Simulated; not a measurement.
# WSe2 (P6_3/mmc): phonons and vibrational spectra

How does WSe2 (P6_3/mmc) vibrate, and is this structure a minimum?

Main program and level: unnamed code; DFT PBEsol, scalar-relativistic, plane waves, PAW; PAW set soft_1.

**Measured values to reproduce.**

“Pressure coefficients for direct optical transitions in MoS2, MoSe2, WS2, and WSe2 crystals and semiconductor to metal transitions” (2016, pmc:4877596) quotes from earlier work for WSe2, 2H (literature value): lattice constant c (c, literature experiment) 12.96 Å [literature value].

“Time-resolved XUV ARPES with tunable 24–33 eV laser pulses at 30 meV resolution” (2019, pmc:6684652) reports for WSe2, 2H, by time-resolved ARPES, 1.59 eV pump and 30 eV probe (bulk layered crystal, photoexcited electrons in Q valleys): band gap (indirect gap, valence band maximum at Gamma to conduction band …) 1.3 eV [energy of photoexcited electrons at Q above the valence band top in a pumped sample …].

For WSe2, 2H (bulk WSe2, 300 K), “Unveiling the complex phonon nature and phonon cascades in 1L to 5L WSe2 using multiwavelength excitation Raman scattering” (2024, pmc:11325308) gives, by Raman spectroscopy, 488 nm: Raman mode (E2g interlayer shear mode) 24 cm⁻¹ [weak low-frequency line; resolution about 2 cm-1; scale calibrated on Si line at 520 cm-1]; Raman mode (E1g at Gamma) 176 cm⁻¹ [E1g is forbidden in backscattering geometry; resolution about 2 cm-1; scale calibrated on …]; Raman mode (overlapped E2g and A1g at Gamma) 250 cm⁻¹ [unresolved overlap of E2g and A1g; resolution about 2 cm-1; scale calibrated on Si line …].

This is a report of a sequence of runs, with most program output left out.

The database entry behind the starting cell differs from later determinations by our own check (a about 0.2 % long), so it need not match the best structure at ambient conditions.

## (1) The structure

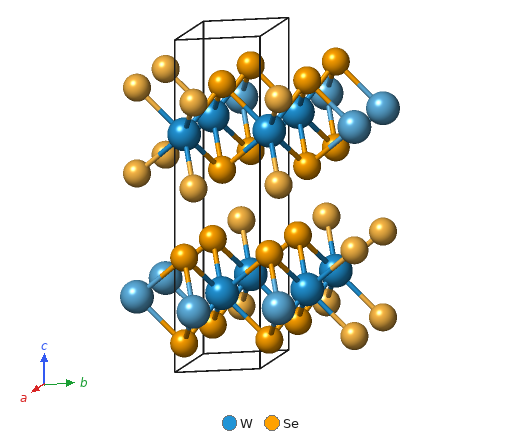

The starting structure, seen slightly off an axis (tungsten blue, selenium orange). 2×2×1 cells are drawn. Some periodic images of atoms are drawn too.

## (2) Relaxation

The cell and atoms are relaxed, since residual forces and stress would shift the frequencies.

File input.yaml:

```yaml
crystal:
  lattice:
    - [3.29, 0.0, 0.0]
    - [-1.645, 2.8492235785, 0.0]
    - [0.0, 0.0, 12.97]
  atoms:
    - { symbol: W, position: [0.3333333333, 0.6666666667, 0.25] }
    - { symbol: W, position: [0.6666666667, 0.3333333333, 0.75] }
    - { symbol: Se, position: [0.3333333333, 0.6666666667, 0.621] }
    - { symbol: Se, position: [0.6666666667, 0.3333333333, 0.121] }
    - { symbol: Se, position: [0.3333333333, 0.6666666667, 0.879] }
    - { symbol: Se, position: [0.6666666667, 0.3333333333, 0.379] }
kpoints:
  mp_grid: { grid: [9, 9, 2] }
hamiltonian:
  xc: pbesol
  pseudopotentials: { kind: paw, paw: { folder: soft_1 }, xc_functional: pbe }
scf:
  occupations: { method: gaussian, width: 0.02 }
output:
  forces: true
  stress: true
  eigenvalues: true
  write_density: true
  write_potential: true
  elf: true
  volumetric_format: npy
relax:
  adjacent_minimum: "off"
  f_tol: 0.005
  max_steps: 80
  cell: { stress_tol: 0.05 }
```

Command:

```console
$ dft run input.yaml --threads 4 --pin off --max-ram 8192MiB --backend cpu --events-out ev --progress --plain --runs-dir out
```

Wall time 77 s (4 threads of Intel Xeon at 2.50GHz (Skylake/Cascade Lake), shared host); peak memory 0.59 GiB.

Step by step:

```
step  energy less that of the first step (eV)  largest force component (eV/Å)  pressure (GPa)  volume (Å³)
   1                                   0.0000                          0.1301           -1.25       121.58
   2                                   0.0067                          0.0681            1.99       120.02
   3                                  -0.0098                          0.0201           -0.09       121.49
   4                                  -0.0108                          0.0129            0.08       122.28
   5                                  -0.0108                          0.0042            0.02       122.48
   6                                  -0.0111                          0.0041            0.03       122.48
   7                                  -0.0111                          0.0000            0.00       122.55
   8                                  -0.0111                          0.0000            0.00       122.55
```

The log counts 2 steps on a newly chosen plane-wave basis, not all of them marked here; energy and pressure can jump at such steps. Relaxation step 2 was tried and not accepted.

The run keeps the 24 symmetry operations that it works with, so distortions that break them were not tested.

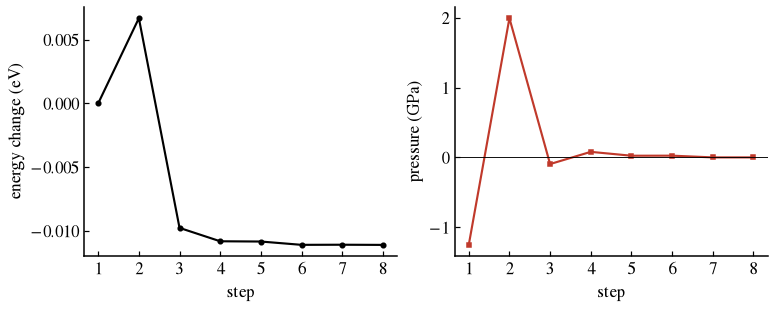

Energy and pressure along the relaxation.

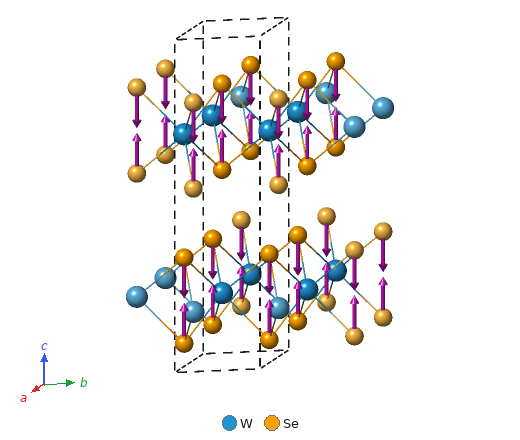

Displacements in the relaxation, exaggerated, measured against the changing cell; the longest in the cell stands for 0.03 Å. 2×2×1 cells are drawn. Some periodic images of atoms are drawn too.

```
conventional cell, symmetrised  before   after  change
                         a (Å)   3.290   3.271  -0.6 %
                         b (Å)   3.290   3.271  -0.6 %
                         c (Å)  12.970  13.225  +2.0 %
              volume (Å³/atom)   20.26   20.42  +0.8 %
```

The atoms that moved most (Å, as changes of fractional coordinates times the final cell):

```
atom     dx     dy      dz  length
 Se6  0.000  0.000  -0.032   0.032
 Se3  0.000  0.000   0.032   0.032
 Se5  0.000  0.000  -0.032   0.032
 Se4  0.000  0.000   0.032   0.032
```

Final coordinates:

```xyz
6
Lattice="3.2710 0.0000 0.0000 -1.6355 2.8328 0.0000 0.0000 0.0000 13.2250" Properties=species:S:1:pos:R:3 pbc="T T T"
W     0.0000    1.8885    3.3063
W     1.6355    0.9443    9.9188
Se    0.0000    1.8885    8.2446
Se    1.6355    0.9443    1.6320
Se    0.0000    1.8885   11.5930
Se    1.6355    0.9443    4.9805
```

Numbers from this step:

* pressure: 5.72e-4 GPa
* gap on the k-mesh: 1.141 eV
* volume per atom: 20.42 Å³
* direct gap on mesh: 1.597 eV

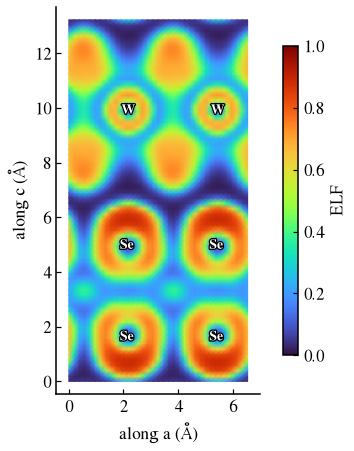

ELF in the ac plane at fractional y = 0.333, with atoms of W and Se within 0.2 Å of it. It is the smooth field of the valence electrons, not physical close to the nuclei.

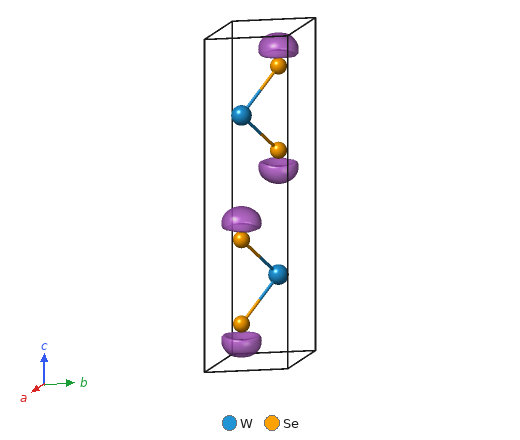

Surface of ELF = 0.81.

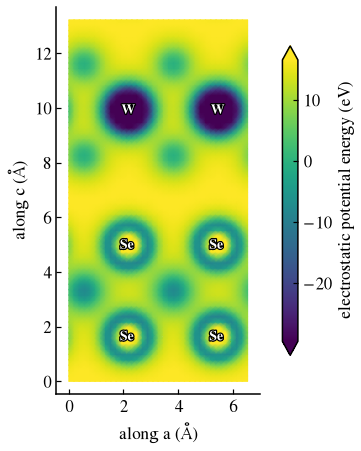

Electrostatic potential energy in the ac plane at fractional y = 0.333, with atoms of W and Se within 0.2 Å of it. With pseudopotentials it is smooth inside the atoms' cores, unlike the true potential.

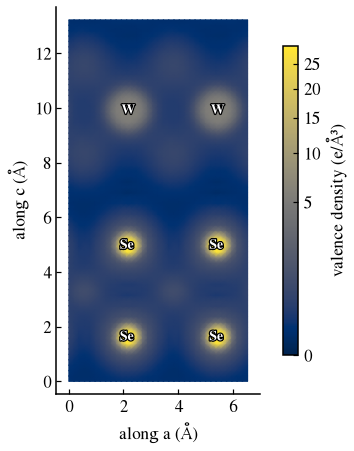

Valence density in the ac plane at fractional y = 0.333, with atoms of W and Se within 0.2 Å of it. It is the smooth field of the valence electrons, not physical close to the nuclei. The colour scale is stretched toward low values.

In this step the volume went from 20.26 to 20.42 Å³/atom.

## (3) Tight relaxation

Phonons need a cell at rest on their own settings, so the relaxation is repeated with tight tolerances on forces and stress on the k mesh and occupations of the first response run.

File input.yaml:

```yaml
crystal:
  lattice:
    - [3.2710351942, 0.0, 0.0]
    - [-1.6355175971, 2.8327995749, 0.0]
    - [0.0, 0.0, 13.2250078178]
  atoms:
    - { symbol: W, position: [0.3333333333, 0.6666666667, 0.25] }
    - { symbol: W, position: [0.6666666667, 0.3333333333, 0.75] }
    - { symbol: Se, position: [0.3333333333, 0.6666666667, 0.6234061308] }
    - { symbol: Se, position: [0.6666666667, 0.3333333333, 0.1234061308] }
    - { symbol: Se, position: [0.3333333333, 0.6666666667, 0.8765938692] }
    - { symbol: Se, position: [0.6666666667, 0.3333333333, 0.3765938692] }
kpoints:
  mp_grid: { grid: [9, 9, 2] }
hamiltonian:
  xc: pbesol
  pseudopotentials: { kind: paw, paw: { folder: soft_1 }, xc_functional: pbe }
scf:
  occupations: { method: fixed }
output:
  forces: true
  stress: true
  eigenvalues: true
relax:
  adjacent_minimum: "off"
  f_tol: 0.001
  max_steps: 60
  cell: { stress_tol: 0.01 }
```

Elapsed: 18 s, on 4 threads; peak memory 0.57 GiB; 46 s of CPU time.

Little changed from the start: no atom moved by 0.005 Å and no cell edge by 0.1 %.

This step gave:

```
pressure : 5.80e-4 GPa
```

The largest force component left is 0.028 meV/Å and the pressure is 0.001 GPa, within the tolerances set. The cell now holds 20.42 Å³/atom.

## (4) Modes at Γ

The zone centre is the only wavevector solved here; it holds the modes that light can see, as far as symmetry allows. No field response is asked.

input.yaml: that of step 3 with these lines changed.

```diff
@@ -20,9 +20,4 @@
 output:
-  forces: true
-  stress: true
   eigenvalues: true
-relax:
-  adjacent_minimum: "off"
-  f_tol: 0.001
-  max_steps: 60
-  cell: { stress_tol: 0.01 }
+phonons:
+  method: dfpt
```

Wall time 2.6 min (4 threads); peak memory 1.4 GiB.

This step gave:

```
sum-rule residual before enforcement                    : 7.25e-5 eV/Å²
point group                                             : 6/mmm
highest optical mode at the zone centre (no LO-TO term) : 306.4 cm⁻¹
lowest optical zone-centre mode                         : 19.27 cm⁻¹
```

Without the LO-TO term. Patterns of degenerate modes are one choice out of their space. Modes at Γ, with each element's share of the kinetic energy:

| mode | frequency (cm⁻¹) | symmetry | W % | Se % |
| --- | --- | --- | --- | --- |
| 1 | 0.0 | acoustic | 54 | 46 |
| 2 | 0.0 | acoustic | 54 | 46 |
| 3 | 0.0 | acoustic | 54 | 46 |
| 4 | 19.3 | E2g | 54 | 46 |
| 5 | 19.3 | E2g | 54 | 46 |
| 6 | 26.6 | B1g | 54 | 46 |
| 7 | 172.7 | E2u | 0 | 100 |
| 8 | 172.7 | E2u | 0 | 100 |
| 9 | 173.7 | E1g | 0 | 100 |
| 10 | 173.7 | E1g | 0 | 100 |
| 11 | 245.5 | E2g | 46 | 54 |
| 12 | 245.5 | E2g | 46 | 54 |
| 13 | 245.6 | E1u | 46 | 54 |
| 14 | 245.6 | E1u | 46 | 54 |
| 15 | 246.8 | B2u | 0 | 100 |
| 16 | 247.8 | A1g | 0 | 100 |
| 17 | 305.0 | A2u | 46 | 54 |
| 18 | 306.4 | B1g | 46 | 54 |

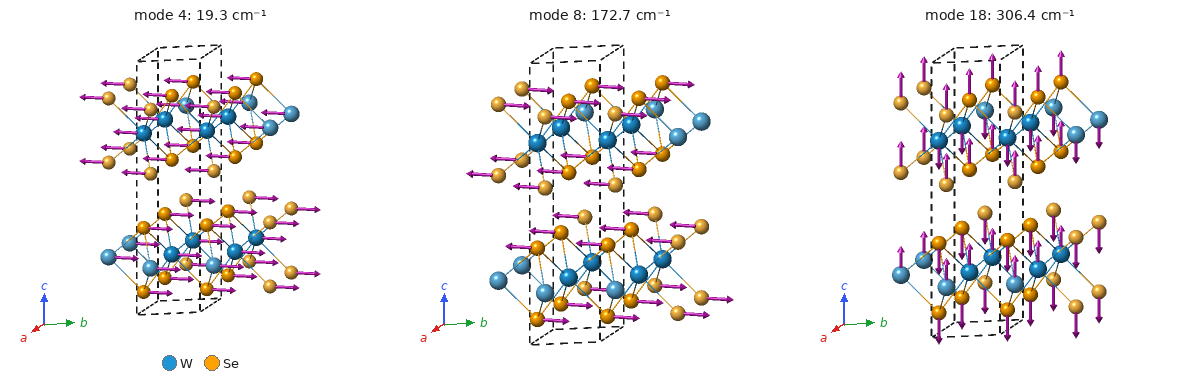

Displacement patterns of modes 4, 8 and 18 at Γ; arrows are exaggerated. 2×2×1 cells are drawn. Some periodic images of atoms are drawn too.

Before it was imposed, the acoustic sum rule was missed by 7.2e-5 eV/Å². Small misses are needed for a sound result but don't prove that mesh and cutoff are converged. The lowest optical mode is real, 19.3 cm⁻¹.

## (5) What came out

```json
{
  "space group after relaxation (within 0.01 Å)": "P6_3/mmc",
  "volume per atom": "20.4 Å³",
  "gap on the k-mesh": "1.14 eV",
  "highest optical mode at the zone centre (no LO-TO term)": "306 cm⁻¹",
  "lowest optical zone-centre mode": "19.3 cm⁻¹",
  "imaginary modes at Γ (the only wavevector solved)": "none"
}
```

The structure is stable against zone-centre distortions, since no mode there is imaginary; other wavevectors were not solved, so zone-boundary instabilities are untested. Without the field, the optical modes at Γ span 19 to 306 cm⁻¹. No dispersion was computed. Spin-orbit coupling is left out, which can matter for the heavy elements here. The PAW files were made for PBE and serve the other functionals too. These are harmonic frequencies at zero temperature: anharmonic shifts, linewidths and thermal expansion are left out.

Computed beside measured:

| quantity | measured | PBEsol, PAW; PAW set soft_1 |
| --- | --- | --- |
| lattice constant c (Å) | 12.96 | 13.225 (+2.0 %) |
| band gap (gap on the k-mesh) (eV) | 1.3 | 1.14 (-0.16 eV) |
| Raman mode, E2g interlayer shear mode (cm⁻¹) | 24 | 19 (-19.7 %) |
| Raman mode, E1g at Gamma (cm⁻¹) | 176 | 174 (-1.3 %) |
| Raman mode, overlapped E2g and A1g at … (cm⁻¹) | 250 | 246 (-1.8 %) |

Measured values from pmc:4877596 (2016), pmc:6684652 (2019) and pmc:11325308 (2024).

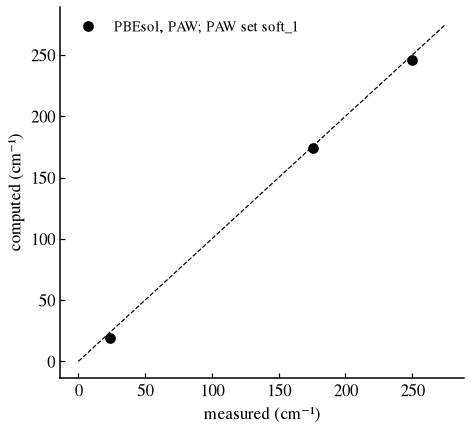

Computed against measured frequencies; the dashed line marks agreement.

Verdict: Measured modes were matched to the nearest mode of that symmetry; at PBEsol, PAW; PAW set soft_1, 3 of them have a partner, and the computed frequencies miss them by 7.6 % on average (mean signed -7.6 %), which is a clear miss. The lattice constant c is off by +2.0 %: a clear miss. The band gap is off by -0.16 eV. The computed gap is read on a k-mesh, which can miss the band edges. Spin-orbit coupling, left out here, can change the gap with such heavy elements. Zero-point and thermal motion shift the measured gap. The grades are ours: good and fair within 0.8 and 2 % for the lattice constant c and 3 and 7 % for the Raman mode. Zero-point motion and thermal expansion (measured at up to 300 K) are not in the computed lattice constants and Raman mode. As a rule both would widen the computed cell, so the excess over experiment is if anything larger than shown.

[Logs are printed without paths, hosts, clocks, repeated set-up lines and the standing remarks that a program may print on its own settings, such as how far it seeks lower states.]

[Hosts, paths, dates, database ids (printed as entryN), source tags and the programs' standing remarks are cut or masked in the printed files.]
